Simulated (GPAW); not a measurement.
## A GW chain in GPAW: KF (Pm-3m)

How does a plane-wave GW calculation on KF (Pm-3m) run from the first input to the gap?

Calculated with GPAW 26.7.0; LDA and many-body steps on it, plane waves.

### 1. Starting point

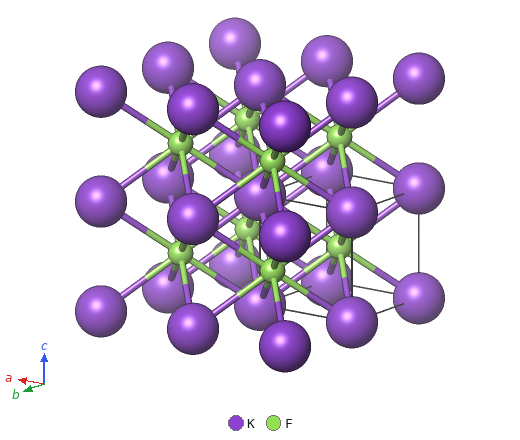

The cell as given, from a free direction (potassium purple, fluorine green). 2×2×2 cells are drawn. Some periodic images of atoms are drawn too.

Structure file:

```cif
data_structure
_symmetry_space_group_name_H-M 'P 1'
_symmetry_Int_Tables_number 1
_cell_length_a 3.2590
_cell_length_b 3.2590
_cell_length_c 3.2590
_cell_angle_alpha 90.000
_cell_angle_beta 90.000
_cell_angle_gamma 90.000
_cell_volume 34.61
loop_
_atom_site_label
_atom_site_type_symbol
_atom_site_fract_x
_atom_site_fract_y
_atom_site_fract_z
_atom_site_occupancy
K1 K 0.00000 0.00000 0.00000 1
F2 F 0.50000 0.50000 0.50000 1
```

The cell and positions are those that the Materials Project relaxed with its own functionals (PBE, PBE+U or r2SCAN), kept fixed. This is not the form that KF usually takes at ambient conditions.

### 2. Ground state

This step: GPAW 26.7.0; DFT, LDA, plane waves, PAW.

The ground-state density comes first.

The input, run.py:

```python
import json
import numpy as np
from gpaw.mpi import world
from ase import Atoms
from gpaw import GPAW, PW, FermiDirac

atoms = Atoms(['K', 'F'],
    cell=[[3.2589550000, 0.0000000000, 0.0000000000],
      [0.0000000000, 3.2589550000, 0.0000000000],
      [0.0000000000, 0.0000000000, 3.2589550000]],
    scaled_positions=[[0.0000000000, 0.0000000000, 0.0000000000],
      [0.5000000000, 0.5000000000, 0.5000000000]],
    pbc=(True, True, True))
calc = GPAW(mode=PW(600),
    xc='LDA',
    kpts={'size': (8, 8, 8), 'gamma': True},
    occupations=FermiDirac(0.001),
    nbands=-7,
    convergence={'density': 1e-6, 'bands': -3},
    maxiter=100,
    txt='gs.txt')
atoms.calc = calc
res = {'energy': atoms.get_potential_energy()}
kpts = calc.get_ibz_k_points()
res['kpts'] = kpts
res['eigenvalues'] = [calc.get_eigenvalues(kpt=k) for k in range(len(kpts))]
res['n_electrons'] = calc.get_number_of_electrons()
calc.write('gs.gpw')

if world.rank == 0:
    with open('result.json', 'w') as f:
        json.dump(res, f, default=lambda x: x.tolist())
```

Started as:

```
mpirun -n 4 gpaw python run.py
```

Log:

```text
__  _  _
 | _ |_)|_||  |
 |__||  | ||/\| - 26.7.0

Input parameters:
  mode=PW(ecut=600.0),
  convergence={'density': 1e-06, 'bands': -3},
  kpts=MonkhorstPack(size=(8, 8, 8), gamma=True),
  maxiter=100,
  nbands=-7,
  occupations=Occupations(name='fermi-dirac', width=0.001, fixmagmom=False),
  xc=XC(name='LDA')
  [... matrices ...]
Diagonalizing LCAO Hamiltonian
Converting LCAO to pw mode
   .-------.
  /|       |
 * |       |
 | |  F    |
 | .-------.
 |/       /
 K-------*

Atoms  # Å, Bohr magnetons
|   | symbol |        x |        y |        z |    initial magnetic moments |
| 0 |      K | 0.000000 | 0.000000 | 0.000000 | ( 0.0000,  0.0000,  0.0000) |
| 1 |      F | 1.629477 | 1.629477 | 1.629477 | ( 0.0000,  0.0000,  0.0000) |

Unit cell  # Å
| periodic |        x |        y |        z |  lengths |    angles |
|      yes | 3.258955 | 0.000000 | 0.000000 | 3.258955 | 90.000000 |
|      yes | 0.000000 | 3.258955 | 0.000000 | 3.258955 | 90.000000 |
|      yes | 0.000000 | 0.000000 | 3.258955 | 3.258955 | 90.000000 |

Number of symmetries: 48
Symmetry operations  # r_c * U_cc + t_c -> r_c
|    | kind |            matrix            |
|  0 |  E   |  1, 0, 0,  0, 1, 0,  0, 0, 1 |
|  1 |  σ   |  1, 0, 0,  0, 1, 0,  0, 0,-1 |
|  2 |  σ   |  1, 0, 0,  0, 0, 1,  0, 1, 0 |
|  3 |  C4  |  1, 0, 0,  0, 0, 1,  0,-1, 0 |
|  4 |  C4  |  1, 0, 0,  0, 0,-1,  0, 1, 0 |
|  5 |  σ   |  1, 0, 0,  0, 0,-1,  0,-1, 0 |
|  6 |  σ   |  1, 0, 0,  0,-1, 0,  0, 0, 1 |
|  7 |  C2  |  1, 0, 0,  0,-1, 0,  0, 0,-1 |
|  8 |  σ   |  0, 1, 0,  1, 0, 0,  0, 0, 1 |
|  9 |  C2  |  0, 1, 0,  1, 0, 0,  0, 0,-1 |
| 10 |  C3  |  0, 1, 0,  0, 0, 1,  1, 0, 0 |
| 11 |  S6  |  0, 1, 0,  0, 0, 1, -1, 0, 0 |
| 12 |  S6  |  0, 1, 0,  0, 0,-1,  1, 0, 0 |
| 13 |  C3  |  0, 1, 0,  0, 0,-1, -1, 0, 0 |
| 14 |  C4  |  0, 1, 0, -1, 0, 0,  0, 0, 1 |
| 15 |  S4  |  0, 1, 0, -1, 0, 0,  0, 0,-1 |
| 16 |  C3  |  0, 0, 1,  1, 0, 0,  0, 1, 0 |
| 17 |  S6  |  0, 0, 1,  1, 0, 0,  0,-1, 0 |
| 18 |  σ   |  0, 0, 1,  0, 1, 0,  1, 0, 0 |
| 19 |  C4  |  0, 0, 1,  0, 1, 0, -1, 0, 0 |
| 20 |  C2  |  0, 0, 1,  0,-1, 0,  1, 0, 0 |
| 21 |  S4  |  0, 0, 1,  0,-1, 0, -1, 0, 0 |
| 22 |  S6  |  0, 0, 1, -1, 0, 0,  0, 1, 0 |
| 23 |  C3  |  0, 0, 1, -1, 0, 0,  0,-1, 0 |
| 24 |  S6  |  0, 0,-1,  1, 0, 0,  0, 1, 0 |
| 25 |  C3  |  0, 0,-1,  1, 0, 0,  0,-1, 0 |
| 26 |  C4  |  0, 0,-1,  0, 1, 0,  1, 0, 0 |
| 27 |  σ   |  0, 0,-1,  0, 1, 0, -1, 0, 0 |
| 28 |  S4  |  0, 0,-1,  0,-1, 0,  1, 0, 0 |
| 29 |  C2  |  0, 0,-1,  0,-1, 0, -1, 0, 0 |
| 30 |  C3  |  0, 0,-1, -1, 0, 0,  0, 1, 0 |
| 31 |  S6  |  0, 0,-1, -1, 0, 0,  0,-1, 0 |
| 32 |  C4  |  0,-1, 0,  1, 0, 0,  0, 0, 1 |
| 33 |  S4  |  0,-1, 0,  1, 0, 0,  0, 0,-1 |
| 34 |  S6  |  0,-1, 0,  0, 0, 1,  1, 0, 0 |
| 35 |  C3  |  0,-1, 0,  0, 0, 1, -1, 0, 0 |
| 36 |  C3  |  0,-1, 0,  0, 0,-1,  1, 0, 0 |
| 37 |  S6  |  0,-1, 0,  0, 0,-1, -1, 0, 0 |
| 38 |  σ   |  0,-1, 0, -1, 0, 0,  0, 0, 1 |
| 39 |  C2  |  0,-1, 0, -1, 0, 0,  0, 0,-1 |
| 40 |  σ   | -1, 0, 0,  0, 1, 0,  0, 0, 1 |
| 41 |  C2  | -1, 0, 0,  0, 1, 0,  0, 0,-1 |
| 42 |  C2  | -1, 0, 0,  0, 0, 1,  0, 1, 0 |
| 43 |  S4  | -1, 0, 0,  0, 0, 1,  0,-1, 0 |
| 44 |  S4  | -1, 0, 0,  0, 0,-1,  0, 1, 0 |
| 45 |  C2  | -1, 0, 0,  0, 0,-1,  0,-1, 0 |
| 46 |  C2  | -1, 0, 0,  0,-1, 0,  0, 0, 1 |
| 47 |  i   | -1, 0, 0,  0,-1, 0,  0, 0,-1 |

BZ-sampling:
  Number of BZ points: 512
  Number of IBZ points: 35

  Monkhorst-Pack size: [8, 8, 8]
  Monkhorst-Pack shift: [0.0625, 0.0625, 0.0625]

K-points  # in reciprocal-cell coordinates
|     |                                coordinates |     weight |
|   0 | (  0.00000000,   0.00000000,   0.00000000) | 0.00195312 |
|   1 | (  0.12500000,   0.00000000,   0.00000000) | 0.01171875 |
|   2 | (  0.12500000,   0.12500000,   0.00000000) | 0.02343750 |
|   3 | (  0.12500000,   0.12500000,   0.12500000) | 0.01562500 |
|   4 | (  0.25000000,   0.00000000,   0.00000000) | 0.01171875 |
|   5 | (  0.25000000,   0.12500000,   0.00000000) | 0.04687500 |
|   6 | (  0.25000000,   0.12500000,   0.12500000) | 0.04687500 |
|   7 | (  0.25000000,   0.25000000,   0.00000000) | 0.02343750 |
|   8 | (  0.25000000,   0.25000000,   0.12500000) | 0.04687500 |
|   9 | (  0.25000000,   0.25000000,   0.25000000) | 0.01562500 |
| ... |                                            |            |
|  34 | (  0.50000000,   0.50000000,   0.50000000) | 0.00195312 |

Plane wave coefficients: 1189
Cutoff: 600.0 eV

Spin-components: 1 (collinear spins)
Bands:           15
Projectors:      10
Spin-degeneracy: 2
Datatype:        complex128

  Storage: CPU
  Wave functions: 9_987_600 bytes (2_496_900 per core)
  Projectors: 13_982_640 bytes (3_495_660 per core)
  [... matrices ...]
Parallelization:
  kpt:    4
  domain: 1
  band:   1

Density:
  Valence electrons: 16.0
  Components: 1
  Grid points: [20 20 20]
  Charge: 0.0  # |e|

Potential:
  Grid points: [20 20 20]

species:
  K:
    name:    Potassium
    Z:       19.0
    valence: 9
    core:    10
    charge:  0.0  # [|e|]
    compensation charges:
      type: gauss
      rc: 0.35  # [Å]
      lmax: 2
    cutoffs:
      filter: 1.91  # [Å]
      core: 1.27  # [Å]
    projectors
    | kind |    occ | energy [eV] | rcut [Å] |
    |   3s |  2.000 |     -35.177 |    1.122 |
    |   4s |  1.000 |      -2.428 |    1.122 |
    |   3p |  6.000 |     -18.839 |    1.106 |
    |    p |        |       8.373 |    1.106 |
    |    d |        |       0.000 |    0.937 |

    Using partial waves for K as LCAO basis

  F:
    name:    Fluorine
    Z:       9.0
    valence: 7
    core:    2
    charge:  0.0  # [|e|]
    compensation charges:
      type: gauss
      rc: 0.20  # [Å]
      lmax: 2
    cutoffs:
      filter: 1.14  # [Å]
      core: 0.74  # [Å]
    projectors
    | kind |    occ | energy [eV] | rcut [Å] |
    |   2s |  2.000 |     -29.647 |    0.635 |
    |   2p |  5.000 |     -11.293 |    0.635 |
    |    s |        |      -2.435 |    0.635 |
    |    p |        |      15.918 |    0.635 |
    |    d |        |       0.000 |    0.635 |

    Using partial waves for F as LCAO basis

Reference energy: -19039.628778  # eV

eigensolver:
  PPCG
  Converge bands: -3
  niter=2

density mixing:
  MSR1-Mixer
  Pratt-step length: 0.05
  Maximum mixing coefficient: 0.75
  Old densities: 10
  SVD Regularization: 0.005
  Good broyden scale: 1.0
  Trust region scale: 1.0
  Backstep threshold: 4.0
  History deletion threshold: 6.0
  Fourier metric: weight=20.0, sigma=0.015

occupation numbers:
  Fermi-Dirac:
    width: 0.0010  # eV

poisson solver:
  ecut: 4800.0  # eV

xc functional:
  name: None

Initialization done in: 0.855 s

convergence criteria:
- Maximum integral of absolute [dens]ity change: 1e-06 electrons / valence electron
- Maximum [total energy] change in last 3 cyles: 0.0005 eV / valence electron
- Maximum integral of absolute [eigenst]ate change: 4e-08 eV^2 / valence electron
maximum number of iterations: 100

SCF iterations
|iter     |     time |      energy | eigst |  dens |
|iter:   1|  |   -9.721718 | +2.35 |       |
|iter:   2|  |   -9.558898 | +0.98 | -1.21 |
|iter:   3|  |   -9.039645 | -0.25 | -1.26 |
|iter:   4|  |   -9.014592 | -1.67 | -1.58 |
|iter:   5|  |   -9.009252 | -2.41 | -1.86 |
|iter:   6|  |   -9.009206c| -3.63 | -2.42 |
|iter:   7|  |   -9.009209c| -4.43 | -3.21 |
|iter:   8|  |   -9.009209c| -5.14 | -3.69 |
|iter:   9|  |   -9.009209c| -6.19 | -5.01 |
|iter:  10|  |   -9.009209c| -7.91c| -5.58 |
|iter:  11|  |   -9.009209c| -9.25c| -6.50c|

Converged in 11 steps
SCF loop duration: 1.580 s (0.144 s/step)
Energy contributions relative to reference atoms: (reference = -19039.628778)
  [... matrices ...]
Energy contributions:
  Kinetic:           2.386872
  Coulomb:          -1.669773
  Zero:             -0.466895
  External:          0.000000
  Xc:               -9.259413
  Entropy:          -0.000000
  Spinorbit:         0.000000
  ----------------------------
  Free energy:      -9.009209
  Extrapolated:     -9.009209

dipole moment: (-11.839673, -11.839673, -11.839673)  # |e|*Ang

Fermi level: 2.249
Eigenvalues  # (at kpt = [0.000, 0.000, 0.000])
| band index |      eig [eV] | occ [0-2] |
|          0 |       -26.297 |     2.000 |
|          1 |       -18.290 |     2.000 |
|          2 |        -9.544 |     2.000 |
|          3 |        -9.544 |     2.000 |
|          4 |        -9.544 |     2.000 |
|          5 |         0.172 |     2.000 |
|          6 |         0.172 |     2.000 |
|          7 |         0.172 |     2.000 |
|          8 |         6.140 |     0.000 |
|          9 |         8.313 |     0.000 |
|         10 |         8.313 |     0.000 |
|         11 |        13.835 |     0.000 |
|         12 |        13.835 |     0.000 |
|         13 |        13.835 |     0.000 |
|         14 |        20.626 |     0.000 |

Gap: 5.916 eV
Transition (v -> c):
  (s=0, k=30, n=7, [0.50, 0.50, 0.00]) -> (s=0, k=0, n=8, [0.00, 0.00, 0.00])
Direct/indirect transitions are different
Direct gap: 5.968 eV
Transition at: (s=0, k=0, n=7, [0.00, 0.00, 0.00])
# Writing to gs.gpw (mode='')
  [... matrices ...]
```

Run time: 4 s. Hardware: 4 MPI ranks of Arm Neoverse V2, shared host; peak memory 0.55 GiB.

Numbers from this step:

```yaml
total_energy: -9.009 eV
gap: 5.916 eV
k_of_the_valence_top: 0.5, 0.5, 0
k_of_the_conduction_bottom: 0, 0, 0
least_direct_gap: 5.968 eV
```

The gap is indirect, with the least direct gap 0.05 eV higher.

### 3. Bands along the symmetry lines

The cheap functional maps the bands first; the places of the edges decide which points the dearer methods must see.

The input, run.py:

```python
import json
import numpy as np
from gpaw.mpi import world
from gpaw import GPAW

path = [[0.000000, 0.000000, 0.000000],
    [0.000000, 0.062500, 0.000000],
    [0.000000, 0.125000, 0.000000],
    [0.000000, 0.187500, 0.000000],
    [0.000000, 0.250000, 0.000000],
    [0.000000, 0.312500, 0.000000],
    [0.000000, 0.375000, 0.000000],
    [0.000000, 0.437500, 0.000000],
    [0.000000, 0.500000, 0.000000],
    [0.062500, 0.500000, 0.000000],
    [0.125000, 0.500000, 0.000000],
    [0.187500, 0.500000, 0.000000],
    [0.250000, 0.500000, 0.000000],
    [0.312500, 0.500000, 0.000000],
    [0.375000, 0.500000, 0.000000],
    [0.437500, 0.500000, 0.000000],
    [0.500000, 0.500000, 0.000000],
    [0.437500, 0.437500, 0.000000],
    [0.375000, 0.375000, 0.000000],
    [0.312500, 0.312500, 0.000000],
    [0.250000, 0.250000, 0.000000],
    [0.187500, 0.187500, 0.000000],
    [0.125000, 0.125000, 0.000000],
    [0.062500, 0.062500, 0.000000],
    [0.000000, 0.000000, 0.000000],
    [0.062500, 0.062500, 0.062500],
    [0.125000, 0.125000, 0.125000],
    [0.187500, 0.187500, 0.187500],
    [0.250000, 0.250000, 0.250000],
    [0.312500, 0.312500, 0.312500],
    [0.375000, 0.375000, 0.375000],
    [0.437500, 0.437500, 0.437500],
    [0.500000, 0.500000, 0.500000],
    [0.437500, 0.500000, 0.437500],
    [0.375000, 0.500000, 0.375000],
    [0.312500, 0.500000, 0.312500],
    [0.250000, 0.500000, 0.250000],
    [0.187500, 0.500000, 0.187500],
    [0.125000, 0.500000, 0.125000],
    [0.062500, 0.500000, 0.062500],
    [0.000000, 0.500000, 0.000000],
    [0.500000, 0.500000, 0.500000],
    [0.500000, 0.500000, 0.437500],
    [0.500000, 0.500000, 0.375000],
    [0.500000, 0.500000, 0.312500],
    [0.500000, 0.500000, 0.250000],
    [0.500000, 0.500000, 0.187500],
    [0.500000, 0.500000, 0.125000],
    [0.500000, 0.500000, 0.062500],
    [0.500000, 0.500000, 0.000000]]
calc = GPAW('gs.gpw').fixed_density(kpts=path,
    symmetry='off',
    nbands=18,
    convergence={'bands': 14},
    txt='bands.txt')
res = {}
kpts = calc.get_ibz_k_points()
res['kpts'] = kpts
res['eigenvalues'] = [calc.get_eigenvalues(kpt=k) for k in range(len(kpts))]
res['n_electrons'] = calc.get_number_of_electrons()

if world.rank == 0:
    with open('result.json', 'w') as f:
        json.dump(res, f, default=lambda x: x.tolist())
```

Started as:

```
mpirun -n 4 gpaw python run.py
```

Log:

```text
Diagonalizing LCAO Hamiltonian
Converting LCAO to pw mode
convergence criteria:
- Maximum integral of absolute [eigenst]ate change: 4e-08 eV^2 / valence electron
maximum number of iterations: 100

SCF iterations
|iter     |     time |      energy | eigst |  dens |
|iter:   1|  |             | +2.65 |       |
|iter:   2|  |             | +1.55 |       |
|iter:   3|  |             | -0.00 |       |
[...]
|iter:   7|  |             | -5.90 |       |
|iter:   8|  |             | -7.17 |       |
|iter:   9|  |             | -8.22c|       |
SCF steps: 9
  __  _  _
 | _ |_)|_||  |
 |__||  | ||/\| - 26.7.0

Input parameters:
  mode=PW(ecut=600.0),
  convergence={'bands': 14},
  gpts=array([20, 20, 20]),
  kpts=KPoints(kpts=array([[0.    , 0.    , 0.    ],
         [0.    , 0.0625, 0.    ],
         [0.    , 0.125 , 0.    ],
         [0.    , 0.1875, 0.    ],
         [0.    , 0.25  , 0.    ],
         [0.    , 0.3125, 0.    ],
         [0.    , 0.375 , 0.    ],
         [0.    , 0.4375, 0.    ],
[...]
[0.0625, 0.5   , 0.    ],
[...]
[0.1875, 0.5   , 0.    ],
[...]
[0.3125, 0.5   , 0.    ],
[...]
[0.4375, 0.5   , 0.    ],
[...]
[0.4375, 0.4375, 0.    ],
[...]
[0.3125, 0.3125, 0.    ],
[...]
[0.1875, 0.1875, 0.    ],
[...]
[0.0625, 0.0625, 0.    ],
[...]
[0.0625, 0.0625, 0.0625],
[...]
[0.1875, 0.1875, 0.1875],
[...]
[0.3125, 0.3125, 0.3125],
[...]
[0.4375, 0.4375, 0.4375],
[...]
[0.4375, 0.5   , 0.4375],
[...]
[0.3125, 0.5   , 0.3125],
[...]
[0.1875, 0.5   , 0.1875],
[...]
[0.0625, 0.5   , 0.0625],
[...]
[0.5   , 0.5   , 0.4375],
[...]
[0.5   , 0.5   , 0.3125],
         [0.5   , 0.5   , 0.25  ],
         [0.5   , 0.5   , 0.1875],
         [0.5   , 0.5   , 0.125 ],
         [0.5   , 0.5   , 0.0625],
         [0.5   , 0.5   , 0.    ]])),
  maxiter=100,
  nbands=18,
  occupations=Occupations(name='fermi-dirac', width=0.001, fixmagmom=False),
  parallel={},
  symmetry=Symmetry(point_group=False, time_reversal=False),
  xc=XC(name='LDA')
  [... matrices ...]
timing:  # [seconds]
  Total: 0.026  # ━━━━━━━━━━━━━━━━━━━━━━━━━━━━━━━━━━━━━━━━━━━━━━━━━━━━━━━━━━━
```

The job ended after 4.2 s (4 MPI ranks; peak memory 0.64 GiB; 16 s of CPU time).

This step gave:

```
gap                        : 5.916 eV
k of the valence top       : 0.5, 0.5, 0
k of the conduction bottom : 0, 0, 0
least direct gap           : 5.968 eV
```

The gap is 5.916 eV, as in the run before at this level.

Electronic bands along the path, in eV, zero at the top of the highest filled band; v1 is the highest filled band, c1 the lowest empty one:

| point | v4 | v3 | v2 | v1 | c1 | c2 | c3 | c4 |
| --- | --- | --- | --- | --- | --- | --- | --- | --- |
| Γ | -9.77 | -0.05 | -0.05 | -0.05 | 5.92 | 8.09 | 8.09 | 13.61 |
| X | -9.65 | -1.28 | -0.17 | -0.17 | 9.10 | 9.12 | 10.51 | 12.23 |
| M | -9.57 | -0.63 | -0.63 | 0.00 | 8.26 | 8.73 | 11.69 | 11.69 |
| Γ | -9.77 | -0.05 | -0.05 | -0.05 | 5.92 | 8.09 | 8.09 | 13.61 |
| R | -10.37 | -1.08 | -1.08 | -1.08 | 10.26 | 10.26 | 10.26 | 14.72 |
| X | -9.65 | -1.28 | -0.17 | -0.17 | 9.10 | 9.12 | 10.51 | 12.23 |
| jump to R | -10.37 | -1.08 | -1.08 | -1.08 | 10.26 | 10.26 | 10.26 | 14.72 |
| M | -9.57 | -0.63 | -0.63 | 0.00 | 8.26 | 8.73 | 11.69 | 11.69 |

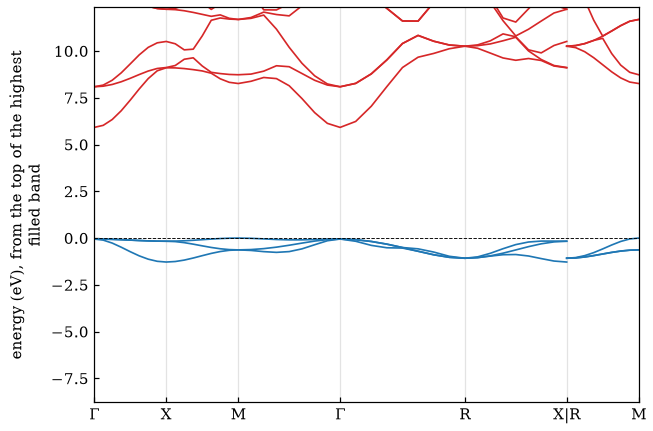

Electronic bands along the path; lines of filled and empty bands in two colours.

### 4. Empty states on the mesh, 4×4×4 mesh, 320 bands

The sums over transitions need many empty states on a uniform mesh; this step solves for them.

The input, run.py:

```python
import json
import numpy as np
from gpaw.mpi import world
from gpaw import GPAW

calc = GPAW('gs.gpw').fixed_density(kpts={'size': (4, 4, 4), 'gamma': True},
    parallel={'domain': 1, 'band': 1},
    txt='nscf.txt')
calc.diagonalize_full_hamiltonian(nbands=320)
calc.write('full.gpw', mode='all')
res = {}
kpts = calc.get_ibz_k_points()
res['kpts'] = kpts
res['eigenvalues'] = [calc.get_eigenvalues(kpt=k) for k in range(len(kpts))]
res['n_electrons'] = calc.get_number_of_electrons()

if world.rank == 0:
    with open('result.json', 'w') as f:
        json.dump(res, f, default=lambda x: x.tolist())
```

Started as:

```
mpirun -n 4 gpaw python run.py
```

Log:

```text
Diagonalizing LCAO Hamiltonian
Converting LCAO to pw mode
convergence criteria:
- Maximum integral of absolute [eigenst]ate change: 4e-08 eV^2 / valence electron
maximum number of iterations: 100

SCF iterations
|iter     |     time |      energy | eigst |  dens |
|iter:   1|  |             | +2.29 |       |
|iter:   2|  |             | +1.19 |       |
|iter:   3|  |             | -0.08 |       |
[...]
|iter:   8|  |             | -6.13 |       |
|iter:   9|  |             | -7.19 |       |
|iter:  10|  |             | -8.12c|       |
SCF steps: 10
  __  _  _
 | _ |_)|_||  |
 |__||  | ||/\| - 26.7.0

Input parameters:
  mode=PW(ecut=600.0),
  convergence={'density': 1e-06, 'bands': -3},
  gpts=array([20, 20, 20]),
  kpts=MonkhorstPack(size=(4, 4, 4), gamma=True),
  maxiter=100,
  nbands=15,
  occupations=Occupations(name='fermi-dirac', width=0.001, fixmagmom=False),
  parallel={'domain': 1, 'band': 1},
  xc=XC(name='LDA')
Matrix size: 1189x1189
# Writing to full.gpw (mode='all')
  [... matrices ...]

timing:  # [seconds]
  Total: 4.513  # ━━━━━━━━━━━━━━━━━━━━━━━━━━━━━━━━━━━━━━━━━━━━━━━━━━━━━━━━━━━
```

Elapsed: 7.5 s, on 4 MPI ranks; peak memory 1 GiB.

Numbers from this step:

| Item | Value |
| --- | --- |
| gap | 5.916 eV |
| k of the valence top | 0.5, 0.5, 0 |
| k of the conduction bottom | 0, 0, 0 |
| least direct gap | 5.968 eV |
| k points computed | 10 |
| lowest point of the top converged band, above the valence top | 240.8900 eV |

On this mesh the gap is 5.916 eV.

(Part 1 of 2 ends here.)

[Paths, hosts, dates, memory and timing lines, banners, echoed tables and standing remarks are left out of the program output.]

[Logs are printed without paths, hosts, clocks, repeated set-up lines and the standing remarks that a program may print on its own settings, such as how far it seeks lower states.]

[Runs of the session that timed out or met a known fault of the program may be left out.]

[Hosts, paths, dates, database ids (printed as entryN), source tags and the programs' standing remarks are cut or masked in the printed files.]
